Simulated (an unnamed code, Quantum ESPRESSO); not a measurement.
**Quantum ESPRESSO and the unnamed code on the carriers of LiHF2**

Wanted: the same band-edge quantities of LiHF2 from two programs at one cell.

Program: Quantum ESPRESSO 7.5 and the unnamed code. Level of theory: DFT LDA, scalar-relativistic, plane waves, GBRV ultrasoft pseudopotentials, in the first sound run; inputs show where later runs differ. Results are calculated unless marked as measured.

**1. Starting point**

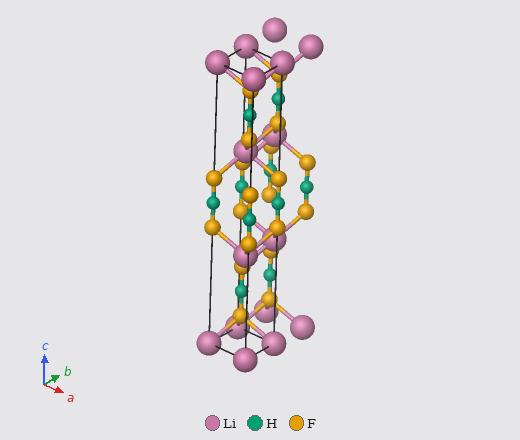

Start, viewed from a free direction; lithium pink, hydrogen teal, fluorine orange. 1×2×1 cells are drawn. This picture shows the conventional cell, with its axes. Bonds to atoms that aren't drawn are left out. Some periodic images of atoms are drawn too.

**2. Ground state, Quantum ESPRESSO**

The self-consistent density of the unstrained cell, on which its band runs build.

Input file scf.in:

```
&CONTROL
  calculation = 'scf'
  prefix      = 'x'
  outdir      = './tmp'
  pseudo_dir  = './pseudo'
  tprnfor     = .true.
  tstress     = .true.
/
&SYSTEM
  ibrav       = 0
  nat         = 4
  ntyp        = 3
  ecutwfc     = 45.0
  ecutrho     = 270.0
  occupations = 'fixed'
  nbnd        = 11
/
&ELECTRONS
  conv_thr         = 1.0d-12
  mixing_beta      = 0.7
  electron_maxstep = 100
/
ATOMIC_SPECIES
 Li      6.9400  Li.upf
 H       1.0080  H.upf
 F      18.9984  F.upf
CELL_PARAMETERS angstrom
     1.441544658    0.832276197    4.339390720
    -1.441544658    0.832276197    4.339390720
     0.000000000   -1.664552393    4.339390720
ATOMIC_POSITIONS crystal
 Li     0.000000000   0.000000000   0.000000000
 H      0.500000000   0.500000000   0.500000000
 F      0.412503958   0.412503958   0.412503958
 F      0.587496042   0.587496042   0.587496042
K_POINTS automatic
 9 9 9 0 0 0
```

Started as:

```console
OMP_NUM_THREADS=1 mpirun -n 4 pw.x -nk 4 -in scf.in > scf.out
```

Output:

```text
Program PWSCF v.7.5

     This program is part of the open-source Quantum ESPRESSO suite
     for quantum simulation of materials; please cite
         "P. Giannozzi et al., J. Phys.:Condens. Matter 21 395502 (2009);
         "P. Giannozzi et al., J. Phys.:Condens. Matter 29 465901 (2017);
         "P. Giannozzi et al., J. Chem. Phys. 152 154105 (2020);
     in publications or presentations arising from this work. More details at

     Message from routine setup:
     using ibrav=0 with symmetry is DISCOURAGED, use correct ibrav instead

     G-vector sticks info
     --------------------
     sticks:   dense  smooth     PW     G-vecs:    dense   smooth      PW
     Sum         973     649    219                15745     8585    1713

     Using Slab Decomposition

     bravais-lattice index     =            0
     lattice parameter (alat)  =       8.7829  a.u.
     unit-cell volume          =     210.8008 (a.u.)^3
     number of atoms/cell      =            4
     number of atomic types    =            3
     number of electrons       =        18.00
     number of Kohn-Sham states=           11
     kinetic-energy cutoff     =      45.0000  Ry
     charge density cutoff     =     270.0000  Ry
     scf convergence threshold =      1.0E-12
     mixing beta               =       0.7000
     number of iterations used =            8  plain     mixing
     Exchange-correlation=  SLA  PZ   NOGX NOGC
                           (   1   1   0   0   0   0   0)

     celldm(1)=   8.782866  celldm(2)=   0.000000  celldm(3)=   0.000000
     celldm(4)=   0.000000  celldm(5)=   0.000000  celldm(6)=   0.000000

     crystal axes: (cart. coord. in units of alat)
               a(1) = (   0.310164   0.179073   0.933666 )
               a(2) = (  -0.310164   0.179073   0.933666 )
               a(3) = (   0.000000  -0.358146   0.933666 )

     reciprocal axes: (cart. coord. in units 2 pi/alat)
               b(1) = (  1.612053  0.930719  0.357016 )
               b(2) = ( -1.612053  0.930719  0.357016 )
               b(3) = ( -0.000000 -1.861438  0.357016 )

     PseudoPot. # 1 for Li read from file:
     ./pseudo/Li.upf
     Pseudo is Ultrasoft, Zval =  3.0
     Using radial grid of  751 points,  5 beta functions with:
                l(1) =   0
                l(2) =   0
                l(3) =   0
                l(4) =   1
                l(5) =   1
     Q(r) pseudized with 10 coefficients,  rinner =    1.150   1.150   1.150

     PseudoPot. # 2 for H  read from file:
     ./pseudo/H.upf
     Pseudo is Ultrasoft, Zval =  1.0
     Using radial grid of  615 points,  2 beta functions with:
                l(1) =   0
                l(2) =   0
     Q(r) pseudized with  8 coefficients,  rinner =    0.700

     PseudoPot. # 3 for F  read from file:
     ./pseudo/F.upf
     Pseudo is Ultrasoft, Zval =  7.0
     Using radial grid of  799 points,  4 beta functions with:
                l(1) =   0
                l(2) =   0
                l(3) =   1
                l(4) =   1
     Q(r) pseudized with  8 coefficients,  rinner =    0.950   0.950   0.950

     atomic species   valence    mass     pseudopotential
     Li                3.00     6.94000     Li( 1.00)
     H                 1.00     1.00800     H ( 1.00)
     F                 7.00    18.99840     F ( 1.00)

     12 Sym. Ops., with inversion, found

   Cartesian axes

     site n.     atom                  positions (alat units)
         1        Li     tau(   1) = (   0.0000000   0.0000000   0.0000000  )
         2        H      tau(   2) = (   0.0000000   0.0000000   1.4004984  )
         3        F      tau(   3) = (   0.0000000   0.0000000   1.1554223  )
         4        F      tau(   4) = (   0.0000000   0.0000000   1.6455745  )

     number of k points=    85
                       cart. coord. in units 2pi/alat
        k(    1) = (   0.0000000   0.0000000   0.0000000), wk =   0.0027435
        k(    2) = (  -0.0000000  -0.2068265   0.0396684), wk =   0.0164609
        k(    3) = (  -0.0000000  -0.4136530   0.0793368), wk =   0.0164609
        k(    4) = (  -0.0000000  -0.6204795   0.1190053), wk =   0.0164609
        k(    5) = (  -0.0000000  -0.8273060   0.1586737), wk =   0.0164609
        k(    6) = (  -0.1791170  -0.1034132   0.0793368), wk =   0.0164609
        k(    7) = (  -0.1791170  -0.3102397   0.1190053), wk =   0.0329218
        k(    8) = (  -0.1791170  -0.5170662   0.1586737), wk =   0.0329218
        k(    9) = (  -0.1791170  -0.7238927   0.1983421), wk =   0.0329218
        k(   10) = (  -0.1791170   0.9307192  -0.1190053), wk =   0.0329218
        k(   11) = (  -0.1791170   0.7238927  -0.0793368), wk =   0.0329218
        k(   12) = (  -0.1791170   0.5170662  -0.0396684), wk =   0.0329218
        k(   13) = (  -0.1791170   0.3102397  -0.0000000), wk =   0.0164609
        k(   14) = (  -0.3582340  -0.2068265   0.1586737), wk =   0.0164609
        k(   15) = (  -0.3582340  -0.4136530   0.1983421), wk =   0.0329218
        k(   16) = (  -0.3582340  -0.6204795   0.2380105), wk =   0.0329218
[...]
k(   78) = (   0.0000000   1.4477854   0.0793368), wk =   0.0164609
        k(   79) = (   0.0000000   1.2409589   0.1190053), wk =   0.0164609
        k(   80) = (  -0.1791170  -0.1034132   0.4363526), wk =   0.0164609
        k(   81) = (  -0.1791170   1.5511987   0.1190053), wk =   0.0329218
        k(   82) = (  -0.1791170   1.3443722   0.1586737), wk =   0.0329218
        k(   83) = (   1.2538190   0.7238927  -0.1983421), wk =   0.0164609
        k(   84) = (  -0.0000000   0.0000000   0.4760210), wk =   0.0054870
        k(   85) = (   0.0000000   1.6546119   0.1586737), wk =   0.0164609

     Dense  grid:    15745 G-vectors     FFT dimensions: (  45,  45,  45)

     Smooth grid:     8585 G-vectors     FFT dimensions: (  40,  40,  40)

     Initial potential from superposition of free atoms

     starting charge      17.5492, renormalised to      18.0000
     Starting wfcs are   14 randomized atomic wfcs

     per-process dynamical memory:    23.2 Mb

     Self-consistent Calculation

     iteration #  1     ecut=    45.00 Ry     beta= 0.70
     Davidson diagonalization with overlap
     ethr =  1.00E-02,  avg # of iterations =  3.0

     Threshold (ethr) on eigenvalues was too large:
     Diagonalizing with lowered threshold

     Davidson diagonalization with overlap
     ethr =  4.32E-04,  avg # of iterations =  2.0

     total energy              =    -112.92290209 Ry
     estimated scf accuracy    <       0.07579765 Ry

     iteration #  2     ecut=    45.00 Ry     beta= 0.70
     Davidson diagonalization with overlap
[...]
-1.0135   8.9244  13.1233

          k =-0.3582-0.4137 0.1983 (  1075 PWs)   bands (ev):

   -40.0276 -21.4555 -20.1833  -6.1855  -2.8289  -2.2157  -1.8598  -1.5799
    -1.1324   9.8082  13.5010

          k =-0.3582-0.6205 0.2380 (  1078 PWs)   bands (ev):

   -40.0159 -21.3440 -20.1425  -6.0322  -3.2499  -2.3257  -2.1105  -1.8598
    -1.3190  10.8534  13.8167

          k =-0.3582 1.0341-0.0793 (  1080 PWs)   bands (ev):

[...]
k =-0.3582 0.8273-0.0397 (  1075 PWs)   bands (ev):

[...]
k =-0.3582 0.6205-0.0000 (  1076 PWs)   bands (ev):

[...]
k =-0.5374-0.3102 0.2380 (  1071 PWs)   bands (ev):

[...]
k =-0.5374-0.5171 0.2777 (  1076 PWs)   bands (ev):

[...]
k =-0.5374 1.1375-0.0397 (  1072 PWs)   bands (ev):

[...]
k =-0.5374 0.9307-0.0000 (  1072 PWs)   bands (ev):

[...]
k =-0.7165-0.4137 0.3173 (  1072 PWs)   bands (ev):

[...]
k =-0.7165 1.2410-0.0000 (  1064 PWs)   bands (ev):

[...]
k =-0.0000 0.0000 0.1190 (  1067 PWs)   bands (ev):

[...]
k =-0.0000-0.2068 0.1587 (  1072 PWs)   bands (ev):

[...]
k =-0.0000-0.4137 0.1983 (  1076 PWs)   bands (ev):

[...]
k = 0.0000 1.0341-0.0793 (  1084 PWs)   bands (ev):

[...]
k = 0.0000 0.8273-0.0397 (  1078 PWs)   bands (ev):

[...]
k =-0.0000 0.6205-0.0000 (  1071 PWs)   bands (ev):

[...]
k =-0.0000 0.4137 0.0397 (  1078 PWs)   bands (ev):

[...]
k =-0.1791 1.1375-0.0397 (  1085 PWs)   bands (ev):

[...]
k =-0.1791 0.9307-0.0000 (  1080 PWs)   bands (ev):

[...]
k =-0.1791 0.7239 0.0397 (  1076 PWs)   bands (ev):

[...]
k =-0.1791 0.5171 0.0793 (  1077 PWs)   bands (ev):

[...]
k =-0.3582 1.2410-0.0000 (  1072 PWs)   bands (ev):

[...]
k =-0.3582 1.0341 0.0397 (  1079 PWs)   bands (ev):

[...]
k =-0.3582 0.8273 0.0793 (  1066 PWs)   bands (ev):

[...]
k =-0.3582 0.6205 0.1190 (  1077 PWs)   bands (ev):

[...]
k =-0.5374 1.3444 0.0397 (  1081 PWs)   bands (ev):

[...]
k =-0.5374 1.1375 0.0793 (  1076 PWs)   bands (ev):

[...]
k =-0.5374 0.9307 0.1190 (  1074 PWs)   bands (ev):

[...]
k =-0.5374 0.7239 0.1587 (  1077 PWs)   bands (ev):

[...]
k = 0.8956 0.5171-0.2777 (  1073 PWs)   bands (ev):

[...]
k = 0.8956 0.3102-0.2380 (  1070 PWs)   bands (ev):

[...]
k = 0.8956 0.1034-0.1983 (  1071 PWs)   bands (ev):

[...]
k = 0.7165 0.4137-0.1983 (  1070 PWs)   bands (ev):

[...]
k = 0.7165 0.2068-0.1587 (  1071 PWs)   bands (ev):

[...]
k = 0.5374 0.3102-0.1190 (  1073 PWs)   bands (ev):

[...]
k =-0.0000 0.0000 0.2380 (  1067 PWs)   bands (ev):

[...]
k =-0.0000-0.2068 0.2777 (  1073 PWs)   bands (ev):

[...]
k =-0.0000-0.4137 0.3173 (  1077 PWs)   bands (ev):

[...]
k =-0.0000 1.2410-0.0000 (  1081 PWs)   bands (ev):

[...]
k =-0.0000 1.0341 0.0397 (  1093 PWs)   bands (ev):

[...]
k =-0.0000 0.8273 0.0793 (  1088 PWs)   bands (ev):

[...]
k =-0.1791-0.1034 0.3173 (  1070 PWs)   bands (ev):

[...]
k =-0.1791-0.3102 0.3570 (  1070 PWs)   bands (ev):

[...]
k =-0.1791 1.3444 0.0397 (  1073 PWs)   bands (ev):

[...]
k =-0.1791 1.1375 0.0793 (  1083 PWs)   bands (ev):

[...]
k =-0.1791 0.9307 0.1190 (  1075 PWs)   bands (ev):

[...]
k =-0.3582-0.2068 0.3967 (  1063 PWs)   bands (ev):

[...]
k =-0.3582 1.4478 0.0793 (  1075 PWs)   bands (ev):

[...]
k =-0.3582 1.2410 0.1190 (  1083 PWs)   bands (ev):

[...]
k =-0.3582 1.0341 0.1587 (  1074 PWs)   bands (ev):

[...]
k = 1.0747 0.6205-0.2380 (  1074 PWs)   bands (ev):

[...]
k = 1.0747 0.4137-0.1983 (  1078 PWs)   bands (ev):

[...]
k = 0.8956 0.5171-0.1587 (  1086 PWs)   bands (ev):

[...]
k =-0.0000-0.0000 0.3570 (  1077 PWs)   bands (ev):

[...]
k =-0.0000-0.2068 0.3967 (  1066 PWs)   bands (ev):

[...]
k = 0.0000 1.4478 0.0793 (  1070 PWs)   bands (ev):

   -40.0377 -21.3959 -20.4298  -5.6810  -2.7242  -2.4159  -1.6745  -1.4041
    -1.0531   9.3442  12.6769

          k = 0.0000 1.2410 0.1190 (  1082 PWs)   bands (ev):

   -40.0225 -21.2921 -20.3214  -5.6790  -3.0528  -2.8623  -1.8935  -1.7008
    -1.1125  10.4043  13.2593

          k =-0.1791-0.1034 0.4364 (  1061 PWs)   bands (ev):

   -40.0511 -21.4783 -20.5305  -5.6643  -2.7081  -1.7271  -1.5778  -1.1036
    -0.8853   8.5257  11.9823

          k =-0.1791 1.5512 0.1190 (  1068 PWs)   bands (ev):

   -40.0418 -21.3986 -20.4892  -5.5766  -2.8096  -2.2072  -1.7269  -1.2830
    -1.0003   9.2042  12.4366

          k =-0.1791 1.3444 0.1587 (  1067 PWs)   bands (ev):

   -40.0275 -21.3017 -20.3884  -5.5778  -2.8829  -2.7826  -1.9934  -1.5373
    -1.1450  10.2017  13.0539

          k = 1.2538 0.7239-0.1983 (  1066 PWs)   bands (ev):

   -40.0377 -21.3617 -20.4732  -5.5338  -2.8829  -2.3925  -1.7529  -1.4599
    -0.9646   9.5130  12.5945

          k =-0.0000 0.0000 0.4760 (  1080 PWs)   bands (ev):

   -40.0564 -21.4964 -20.5877  -5.5890  -2.8112  -1.4767  -1.4767  -0.8871
    -0.8871   8.1676  11.7447

          k = 0.0000 1.6546 0.1587 (  1065 PWs)   bands (ev):

   -40.0511 -21.4511 -20.5655  -5.5350  -2.8575  -1.7869  -1.5510  -1.0436
    -0.9153   8.5694  12.0130

     highest occupied, lowest unoccupied level (ev):    -0.8853    7.3168

!    total energy              =    -112.94245235 Ry
     estimated scf accuracy    <          1.4E-13 Ry

     The total energy is the sum of the following terms:
     one-electron contribution =     -56.72813985 Ry
     hartree contribution      =      35.86103163 Ry
     xc contribution           =     -22.38666703 Ry
     ewald contribution        =     -69.68867711 Ry

     convergence has been achieved in  10 iterations

     Forces acting on atoms (cartesian axes, Ry/au):

     atom    1 type  1   force =     0.00000000    0.00000000    0.00000000
     atom    2 type  2   force =     0.00000000    0.00000000   -0.00000000
     atom    3 type  3   force =    -0.00000000   -0.00000000   -0.00000397
     atom    4 type  3   force =    -0.00000000    0.00000000    0.00000397

     Total force =     0.000006     Total SCF correction =     0.000001
     SCF correction compared to forces is large: reduce conv_thr to get better values

     Computing stress (Cartesian axis) and pressure

          total   stress  (Ry/bohr**3)                   (kbar)     P=       -0.11
  -0.00000092   0.00000000  -0.00000000           -0.14        0.00       -0.00
  -0.00000000  -0.00000092   0.00000000           -0.00       -0.14        0.00
  -0.00000000   0.00000000  -0.00000045           -0.00        0.00       -0.07

     Writing all to output data dir ./tmp/x.save/ :
     XML data file, charge density, pseudopotentials, collected wavefunctions

   JOB DONE.
```

Wall time 6.4 s (4 MPI ranks of Intel Xeon 6975P-C (Granite Rapids), shared host); peak memory 0.09 GiB; 25 s of CPU time.

This step gave:

```
free energy                  : -1536.6603 eV
energy per atom              : -384.1651 eV
volume per atom              : 7.809 Å³
pressure                     : -0.01167 GPa
gap on the ground-state mesh : 8.202 eV
```

At this level the gap is 8.20 eV on the k-mesh of the self-consistent run, which can miss the band edges.

(Continued in part 2 of 4.)

[Launcher and loader lines and one remark on files are left out of these logs.]

[Logs are printed without paths, hosts, clocks, repeated set-up lines and the standing remarks that a program may print on its own settings, such as how far it seeks lower states.]

[Hosts, paths, dates, database ids (printed as entryN), source tags and the programs' standing remarks are cut or masked in the printed files.]
